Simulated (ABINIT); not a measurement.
# KCaF3 (Pm-3m): a self-consistent loop beyond G0W0, cycle by cycle

Wanted: G0W0 and self-consistent gaps of KCaF3 (Pm-3m), with the cost of the cycles.

Method: PBEsol and many-body steps on it, plane waves, in ABINIT 10.8.3.

### Step 1. The starting structure

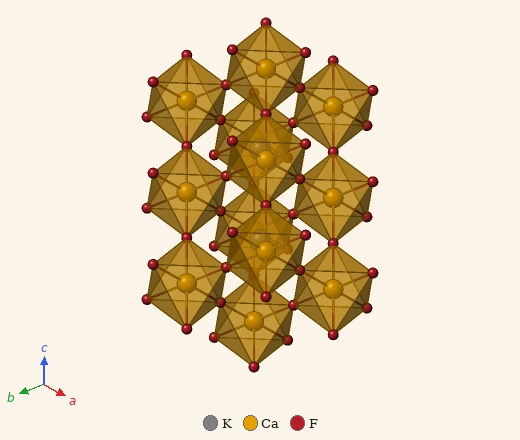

Start, viewed from a free direction; potassium grey, calcium orange, fluorine red. 1×1×2 cells are drawn. Some periodic images of atoms are drawn too.

The cell and positions are those that the Materials Project relaxed with its own functionals (PBE, PBE+U or r2SCAN), kept fixed.

### Step 2. Empty states on the mesh, 2×2×2 mesh, 85 bands

This step: ABINIT 10.8.3; DFT, PBEsol, plane waves, norm-conserving pseudopotentials.

The sums over transitions need many empty states on a uniform mesh; this step solves for them.

File run.abi:

```
acell 3*1.0 Angstrom
rprim 
  4.481726000000 0.000000000000 0.000000000000
  0.000000000000 4.481726000000 0.000000000000
  0.000000000000 0.000000000000 4.481726000000
ntypat 3
znucl 19 20 9
natom 5
typat 1 2 3 3 3
xred 
  0.500000000000 0.500000000000 0.500000000000
  0.000000000000 0.000000000000 0.000000000000
  0.000000000000 0.500000000000 0.000000000000
  0.000000000000 0.000000000000 0.500000000000
  0.500000000000 0.000000000000 0.000000000000
pp_dirpath "pseudos"
pseudos "K.upf, Ca.upf, F.upf"
ecut 36
ngkpt 2 2 2
nshiftk 1
shiftk 0 0 0
kptopt 1
chksymbreak 0
iscf -2
irdden 1
istwfk *1
nband 85
nbdbuf 6
tolwfr 1e-09
nstep 60
prtvol 0
indata_prefix "in"
outdata_prefix "out"
tmpdata_prefix "tmp"
```

Launch:

```bash
$ OMP_NUM_THREADS=1 mpirun -n 4 abinit run.abi > log
```

Numbers of over 12 decimals in the logs are rounded to 6 here.

Output:

```text
.Version 10.8.3 of ABINIT. v10.8.2 released Aug 2026.

 Symmetries : space group Pm -3 m (#221); Bravais cP (primitive cubic)
[... echo of the input left out ...]
== DATASET  1 ==================================================================
-   mpi_nproc: 4, omp_nthreads: 1 (-1 if OMP is not activated)

--- !DatasetInfo
iteration_state: {dtset: 1, }
dimensions: {natom: 5, nkpt: 4, mband: 85, nsppol: 1, nspinor: 1, nspden: 1, mpw: 6302, }
cutoff_energies: {ecut:  36.0, pawecutdg:  -1.0, }
[...]
1.26544    1.27484    1.29406    1.29406    1.29406    1.38424    1.38424    1.38424
   1.41997    1.44827    1.44827    1.48281    1.48281    1.48281    1.51872    1.51872
   1.51872    1.55857    1.55857    1.55857    1.60793
 prteigrs : prtvol=0 or 1, do not print more k-points.

== END DATASET(S) ==============================================================
================================================================================

 -outvars: echo values of variables after computation  --------
            nband          85
             nkpt           4
          spgroup         221
 [... the other variables as echoed above ...]

 Calculation completed.
```

The job ended after 38 s (4 MPI ranks of Intel Xeon Platinum 8259CL at 2.50GHz (Skylake/Cascade Lake), shared host; peak memory 0.36 GiB; 2.5 min of CPU time).

This step gave:

```
gap                                                           : 6.057 eV
k of the valence top                                          : 0.5, 0.5, 0.5
k of the conduction bottom                                    : 0, 0, 0
least direct gap                                              : 6.237 eV
k points computed                                             : 4
lowest point of the top converged band, above the valence top : 41.23 eV
```

On this mesh the gap is 6.057 eV.

The density comes from a self-consistent run that is not shown.

### Step 3. Screening, 2×2×2 mesh, 79 bands, screening to 106.1 eV

The RPA dielectric matrix is built and inverted for each q.

This step: RPA screening on PBEsol, plane waves, norm-conserving pseudopotentials.

run.abi: that of step 2 with these lines changed.

```diff
@@ -23,10 +23,11 @@
 chksymbreak 0
-iscf -2
-irdden 1
 istwfk *1
-nband 85
-nbdbuf 6
-tolwfr 1e-09
-nstep 60
-prtvol 0
+occopt 1
+irdwfk 1
+optdriver 3
+nband 79
+ecuteps 3.9
+inclvkb 2
+awtr 1
+symchi 1
 indata_prefix "in"
```

Output:

```text
.Version 10.8.3 of ABINIT. v10.8.2 released Aug 2026.

 Symmetries : space group Pm -3 m (#221); Bravais cP (primitive cubic)
[... echo of the input left out ...]
== DATASET  1 ==================================================================
-   mpi_nproc: 4, omp_nthreads: 1 (-1 if OMP is not activated)

--- !DatasetInfo
iteration_state: {dtset: 1, }
dimensions: {natom: 5, nkpt: 4, mband: 79, nsppol: 1, nspinor: 1, nspden: 1, mpw: 6302, }
cutoff_energies: {ecut:  36.0, pawecutdg:  -1.0, }
electrons: {nelect:   4.00000000E+01, charge:   0.00000000E+00, occopt:   1.00000000E+00, tsmear:   1.00000000E-02, }

 SCREENING: Calculation of the susceptibility and dielectric matrices

 Based on a program developped by R.W. Godby, V. Olevano, G. Onida, and L. Reining.
 Incorporated in ABINIT by V. Olevano, G.-M. Rignanese, and M. Torrent.
.Using double precision arithmetic ; gwpc =  8

[... cell and pseudopotentials left out ...]
--------------------------------------------------------------------------------

 ==== K-mesh for the wavefunctions ====
 Number of points in the irreducible wedge :     4
[... list of points left out ...]
 Together with 48 symmetry operations and time-reversal symmetry
 yields     8 points in the full Brillouin Zone.

 ==== Q-mesh for the screening function ====
 Number of points in the irreducible wedge :     4
[... list of points left out ...]
 Together with 48 symmetry operations and time-reversal symmetry
 yields     8 points in the full Brillouin Zone.

 setmesh: FFT mesh size selected  =    32x   32x   32
          total number of points  =        32768

 vcoul_init : cutoff-mode = AUXILIARY_FUNCTION
 q-points for optical limit:   1
     1)      0.000010    0.000020    0.000030

- screening: taking advantage of time-reversal symmetry
- Maximum band index for partially occupied states nbvw = 20
- Remaining bands to be divided among processors   nbcw = 59
- Number of bands treated by each node ~14

 Number of electrons calculated from density =   40.0000; Expected =   40.0000
 average of density, n =  0.065846
 r_s =    1.5362
 omega_plasma =   24.7525 [eV]

 calculating chi0 at frequencies [eV] :
  1    0.000000E+00    0.000000E+00
  2    0.000000E+00    2.475252E+01

--------------------------------------------------------------------------------
  q-point number  1        q = ( 0.000000, 0.000000, 0.000000) [r.l.u.]
--------------------------------------------------------------------------------
[... chi0 elements left out ...]
 For q-point:  0.000010 0.000020 0.000030
  dielectric constant =   2.0007
  dielectric constant without local fields =   2.1592

  Average fulfillment of the sum rule on Im[epsilon] for q-point    1 :     38.80  [%]
[... wings left out ...]
  q-point number  2        q = ( 0.500000, 0.000000, 0.000000) [r.l.u.]
--------------------------------------------------------------------------------
[... chi0 elements left out ...]
  Average fulfillment of the sum rule on Im[epsilon] for q-point    2 :     46.26  [%]

 [... 2 further q-points ...]
```

The job ended after 30 s (4 MPI ranks; peak memory 0.86 GiB).

This step gave:

* ε∞ with local fields, on this mesh, along the program's q direction: 2.001
* the same without local fields: 2.159
* plasma frequency: 24.75 eV
* plane waves in the screening matrix: 251

Local fields lower ε∞ by 7 %. On a Γ-centred mesh this coarse the value itself is usually too large, while a short band sum pulls it down.

### Step 4. G0W0

The self-energy is evaluated for the states that the input lists, and the levels follow from it, in one-shot runs by the linearised quasiparticle equation.

This step: G0W0 on PBEsol, plane waves, norm-conserving pseudopotentials.

run.abi: that of step 3 with these lines changed.

```diff
@@ -26,8 +26,17 @@
 irdwfk 1
-optdriver 3
+optdriver 4
 nband 79
+gwcalctyp 0
+ecutsigx 36
+symsigma 1
+nkptgw 2
+kptgw 
+  0.5000000000 0.5000000000 0.5000000000
+  0.0000000000 0.0000000000 0.0000000000
+bdgw 
+  18 23
+  18 24
 ecuteps 3.9
-inclvkb 2
-awtr 1
-symchi 1
+irdscr 1
+ppmodel 1
 indata_prefix "in"
```

Output:

```text
.Version 10.8.3 of ABINIT. v10.8.2 released Aug 2026.

 Symmetries : space group Pm -3 m (#221); Bravais cP (primitive cubic)
[... echo of the input left out ...]
== DATASET  1 ==================================================================
-   mpi_nproc: 4, omp_nthreads: 1 (-1 if OMP is not activated)

--- !DatasetInfo
iteration_state: {dtset: 1, }
dimensions: {natom: 5, nkpt: 4, mband: 79, nsppol: 1, nspinor: 1, nspden: 1, mpw: 6302, }
cutoff_energies: {ecut:  36.0, pawecutdg:  -1.0, }
electrons: {nelect:   4.00000000E+01, charge:   0.00000000E+00, occopt:   1.00000000E+00, tsmear:   1.00000000E-02, }

 SIGMA: Calculation of the GW corrections

 Based on a program developped by R.W. Godby, V. Olevano, G. Onida, and L. Reining.
 Incorporated in ABINIT by V. Olevano, G.-M. Rignanese, and M. Torrent.
.Using double precision arithmetic ; gwpc =  8

[... cell and pseudopotentials left out ...]
--------------------------------------------------------------------------------

 ==== K-mesh for the wavefunctions ====
 Number of points in the irreducible wedge :     4
[... list of points left out ...]
 Together with 48 symmetry operations and time-reversal symmetry
 yields     8 points in the full Brillouin Zone.

 ==== Q-mesh for screening function ====
 Number of points in the irreducible wedge :     4
[... list of points left out ...]
 Together with 48 symmetry operations and time-reversal symmetry
 yields     8 points in the full Brillouin Zone.

 vcoul_init : cutoff-mode = AUXILIARY_FUNCTION
 q-points for optical limit:   1
     1)      0.000010    0.000020    0.000030
 setmesh: FFT mesh size selected  =    45x   45x   45
          total number of points  =        91125

 Number of electrons calculated from density =   40.0000; Expected =   40.0000
 average of density, n =  0.065846
 r_s =    1.5362
 omega_plasma =   24.7525 [eV]

 === KS Band Gaps ===
  >>>> For spin  1
   Minimum direct gap =   6.2372 [eV], located at k-point      :   0.0000  0.0000  0.0000
   Fundamental gap    =   6.0567 [eV], Top of valence bands at :   0.5000  0.5000  0.5000
                                       Bottom of conduction at :   0.0000  0.0000  0.0000
 SIGMA fundamental parameters:
 PLASMON POLE MODEL  1
 number of plane-waves for SigmaX                 6235
 number of plane-waves for SigmaC and W            251
 number of plane-waves for wavefunctions          6235
 number of bands                                    79
 number of independent spin polarizations            1
 number of spinorial components                      1
 number of k-points in IBZ                           4
 number of q-points in IBZ                           4
 number of symmetry operations                      48
 number of k-points in BZ                            8
 number of q-points in BZ                            8
 number of frequencies for dSigma/dE                 9
 frequency step for dSigma/dE [eV]                0.25
 number of omega for Sigma on real axis              0
 max omega for Sigma on real axis  [eV]           0.00
 zcut for avoiding poles [eV]                     0.10

 EPSILON^-1 parameters (SCR file):
 dimension of the eps^-1 matrix on file            251
 dimension of the eps^-1 matrix used               251
 number of plane-waves for wavefunctions          6235
 number of bands                                    79
 number of q-points in IBZ                           4
 number of frequencies                               2
 number of real frequencies                          1
 number of imag frequencies                          1

 matrix elements of self-energy operator (all in [eV])

 Perturbative Calculation

--- !SelfEnergy_ee
iteration_state: {dtset: 1, }
kpoint     : [   0.500,    0.500,    0.500, ]
spin       : 1
KS_gap     :    9.665
QP_gap     :   14.220
Delta_QP_KS:    4.555
data: !SigmaeeData |
     Band     E0 <VxcDFT>   SigX SigC(E0)      Z dSigC/dE  Sig(E)    E-E0       E
       18  -0.452 -22.095 -29.579   5.069   0.806  -0.240 -24.043  -1.948  -2.400
       19  -0.452 -22.095 -29.579   5.069   0.806  -0.240 -24.043  -1.948  -2.400
       20  -0.452 -22.095 -29.579   5.069   0.806  -0.240 -24.043  -1.948  -2.400
       21   9.213  -9.943  -4.578  -2.456   0.896  -0.116  -7.336   2.607  11.820
       22   9.213  -9.943  -4.578  -2.456   0.896  -0.116  -7.336   2.607  11.820
       23   9.213  -9.943  -4.578  -2.456   0.896  -0.116  -7.336   2.607  11.820

--- !SelfEnergy_ee
iteration_state: {dtset: 1, }
kpoint     : [   0.000,    0.000,    0.000, ]
spin       : 1
KS_gap     :    6.237
QP_gap     :    9.739
Delta_QP_KS:    3.502
data: !SigmaeeData |
     Band     E0 <VxcDFT>   SigX SigC(E0)      Z dSigC/dE  Sig(E)    E-E0       E
[...]
22   8.376 -12.906  -6.207  -2.764   0.883  -0.132  -9.430   3.475  11.851
       23   8.376 -12.906  -6.207  -2.764   0.883  -0.132  -9.430   3.475  11.851
       24   8.376 -12.906  -6.207  -2.764   0.883  -0.132  -9.430   3.475  11.851

== END DATASET(S) ==============================================================
================================================================================

 -outvars: echo values of variables after computation  --------
           etotal      0.0000000000E+00
            nband          79
             nkpt           4
          spgroup         221
 [... the other variables as echoed above ...]

 Calculation completed.
```

The job ended after 19 s (4 MPI ranks; peak memory 0.79 GiB).

This step gave:

- G0W0 gap on the points computed: 9.529 eV
- starting gap on the mesh: 6.057 eV
- k of the valence top: 0.5, 0.5, 0.5
- k of the conduction bottom: 0, 0, 0
- Z at the valence top: 0.806
- Z at the conduction bottom: 0.899
- least direct G0W0 gap on the computed points: 9.739 eV

The gap on the mesh goes from 6.06 eV to 9.53 eV, a correction of +3.47 eV.

### Step 5. evGW0, cycle 1

This step: evGW0 on PBEsol, plane waves, norm-conserving pseudopotentials.

run.abi: that of step 4 with these lines changed.

```diff
@@ -28,12 +28,16 @@
 nband 79
-gwcalctyp 0
+gwcalctyp 10
 ecutsigx 36
 symsigma 1
-nkptgw 2
+nkptgw 4
 kptgw 
+  0.0000000000 0.0000000000 0.0000000000
+  0.5000000000 0.0000000000 0.0000000000
+  0.5000000000 0.5000000000 0.0000000000
   0.5000000000 0.5000000000 0.5000000000
-  0.0000000000 0.0000000000 0.0000000000
 bdgw 
-  18 23
-  18 24
+  12 26
+  12 26
+  12 26
+  12 26
 ecuteps 3.9
```

Output:

```text
.Version 10.8.3 of ABINIT. v10.8.2 released Aug 2026.

 Symmetries : space group Pm -3 m (#221); Bravais cP (primitive cubic)
[... echo of the input left out ...]
== DATASET  1 ==================================================================
-   mpi_nproc: 4, omp_nthreads: 1 (-1 if OMP is not activated)

--- !DatasetInfo
iteration_state: {dtset: 1, }
dimensions: {natom: 5, nkpt: 4, mband: 79, nsppol: 1, nspinor: 1, nspden: 1, mpw: 6302, }
cutoff_energies: {ecut:  36.0, pawecutdg:  -1.0, }
electrons: {nelect:   4.00000000E+01, charge:   0.00000000E+00, occopt:   1.00000000E+00, tsmear:   1.00000000E-02, }

 SIGMA: Calculation of the GW corrections

 Based on a program developped by R.W. Godby, V. Olevano, G. Onida, and L. Reining.
 Incorporated in ABINIT by V. Olevano, G.-M. Rignanese, and M. Torrent.
.Using double precision arithmetic ; gwpc =  8

[... cell and pseudopotentials left out ...]
--------------------------------------------------------------------------------

 ==== K-mesh for the wavefunctions ====
 Number of points in the irreducible wedge :     4
[... list of points left out ...]
 Together with 48 symmetry operations and time-reversal symmetry
 yields     8 points in the full Brillouin Zone.

 ==== Q-mesh for screening function ====
 Number of points in the irreducible wedge :     4
[... list of points left out ...]
 Together with 48 symmetry operations and time-reversal symmetry
 yields     8 points in the full Brillouin Zone.

 vcoul_init : cutoff-mode = AUXILIARY_FUNCTION
 q-points for optical limit:   1
     1)      0.000010    0.000020    0.000030
 setmesh: FFT mesh size selected  =    45x   45x   45
          total number of points  =        91125

 Number of electrons calculated from density =   40.0000; Expected =   40.0000
[...]
--- !SelfEnergy_ee
iteration_state: {dtset: 1, }
kpoint     : [   0.500,    0.500,    0.000, ]
spin       : 1
KS_gap     :    9.109
QP_gap     :   13.800
Delta_QP_KS:    4.690
data: !SigmaeeData |
     Band     E_DFT   <VxcDFT>   E(N-1)  <Hhartree>   SigX  SigC[E(N-1)]    Z     dSigC/dE  Sig[E(N)]  DeltaE  E(N)_pert E(N)_diago
[...]
--- !SelfEnergy_ee
iteration_state: {dtset: 1, }
kpoint     : [   0.500,    0.500,    0.500, ]
spin       : 1
KS_gap     :    9.665
QP_gap     :   14.220
Delta_QP_KS:    4.555
data: !SigmaeeData |
     Band     E_DFT   <VxcDFT>   E(N-1)  <Hhartree>   SigX  SigC[E(N-1)]    Z     dSigC/dE  Sig[E(N)]  DeltaE  E(N)_pert E(N)_diago
[...]
25     9.517   -15.717     9.517    25.235    -8.904    -2.578     0.865    -0.156   -12.054     3.663    13.180    13.752
       26     9.517   -15.717     9.517    25.235    -8.904    -2.578     0.865    -0.156   -12.054     3.663    13.180    13.752

 New Fermi energy :        8.146249E-02 Ha ,    2.216707E+00 eV

 === QP Band Gaps ===
  >>>> For spin  1
   Minimum direct gap =  10.3800 [eV], located at k-point      :   0.0000  0.0000  0.0000
   Fundamental gap    =  10.1687 [eV], Top of valence bands at :   0.5000  0.5000  0.5000
                                       Bottom of conduction at :   0.0000  0.0000  0.0000

 writing QP data on file : out_QPS

 Convergence of QP corrections
 >>>>> For spin  1 <<<<<
.  kptgw no:  1; Maximum DeltaE = (********   0.000) for band index: 11
.  kptgw no:  2; Maximum DeltaE = (  -2.135  -0.000) for band index: 13
.  kptgw no:  3; Maximum DeltaE = (  -2.145  -0.000) for band index: 12
.  kptgw no:  4; Maximum DeltaE = (  -2.200  -0.000) for band index: 15

== END DATASET(S) ==============================================================
================================================================================

 -outvars: echo values of variables after computation  --------
           etotal      0.0000000000E+00
            nband          79
             nkpt           4
          spgroup         221
 [... the other variables as echoed above ...]

 Calculation completed.
```

The job ended after 65 s (4 MPI ranks; peak memory 1.1 GiB).

Numbers from this step:

```yaml
quasiparticle_gap_on_the_mesh: 10.17 eV
gap_of_the_density_functional_on_the_mesh: 6.057 eV
k_of_the_valence_top: 0.5, 0.5, 0.5
k_of_the_conduction_bottom: 0, 0, 0
z_at_the_valence_top: 0.806
z_at_the_conduction_bottom: 0.899
least_direct_quasiparticle_gap_on_the_computed_points: 10.38 eV
```

Against G0W0 in ABINIT (2×2×2 mesh, 79 bands, screening to 106.1 eV, Godby-Needs plasmon pole), the gap moves by +0.640 eV. This first cycle still uses the starting levels; it takes the full correction, at all points of the mesh, and its linearised value is 9.529 eV.

### Step 6. evGW0, cycle 2

The corrected levels of the last cycle go back in.

run.abi: that of step 5 with these lines changed.

```diff
@@ -45,2 +45,3 @@
 ppmodel 1
+irdqps 1
 indata_prefix "in"
```

Output:

```text
.Version 10.8.3 of ABINIT. v10.8.2 released Aug 2026.

 Symmetries : space group Pm -3 m (#221); Bravais cP (primitive cubic)
[... echo of the input left out ...]
== DATASET  1 ==================================================================
-   mpi_nproc: 4, omp_nthreads: 1 (-1 if OMP is not activated)

--- !DatasetInfo
iteration_state: {dtset: 1, }
dimensions: {natom: 5, nkpt: 4, mband: 79, nsppol: 1, nspinor: 1, nspden: 1, mpw: 6302, }
cutoff_energies: {ecut:  36.0, pawecutdg:  -1.0, }
[...]
.  kptgw no:  2; Maximum DeltaE = (   0.066  -0.000) for band index: 15
.  kptgw no:  3; Maximum DeltaE = (   0.040   0.000) for band index: 14
.  kptgw no:  4; Maximum DeltaE = (   0.082   0.000) for band index: 13

== END DATASET(S) ==============================================================
================================================================================

 -outvars: echo values of variables after computation  --------
           etotal      0.0000000000E+00
            nband          79
             nkpt           4
          spgroup         221
 [... the other variables as echoed above ...]

 Calculation completed.
```

The job ended after 66 s (4 MPI ranks; peak memory 1.1 GiB; 4.4 min of CPU time).

Numbers from this step:

| Property | Result |
| --- | --- |
| quasiparticle gap on the mesh | 10.08 eV |
| gap of the density functional on the mesh | 6.057 eV |
| k of the valence top | 0.5, 0.5, 0.5 |
| k of the conduction bottom | 0, 0, 0 |
| least direct quasiparticle gap on the computed points | 10.30 eV |

Against the cycle before, the gap moves by −0.085 eV.

(Continued in part 2 of 3.)

[Paths, hosts, dates, memory and timing lines, banners, echoed tables and standing remarks are left out of the program output.]

[Logs are printed without paths, hosts, clocks, repeated set-up lines and the standing remarks that a program may print on its own settings, such as how far it seeks lower states.]

[Runs of the session that timed out or met a known fault of the program may be left out.]

[Hosts, paths, dates, database ids (printed as entryN), source tags and the programs' standing remarks are cut or masked in the printed files.]

[G0W0 gaps are taken among the corrected bands and points alone; a level outside them can change the order at an edge.]

[Where the unnamed code stands beside ABINIT at settings called matched, ABINIT's density can come from a denser mesh and the files from another edition; pairs whose starting gaps differed by over 0.03 eV were left out, so agreement reads better than it is.]
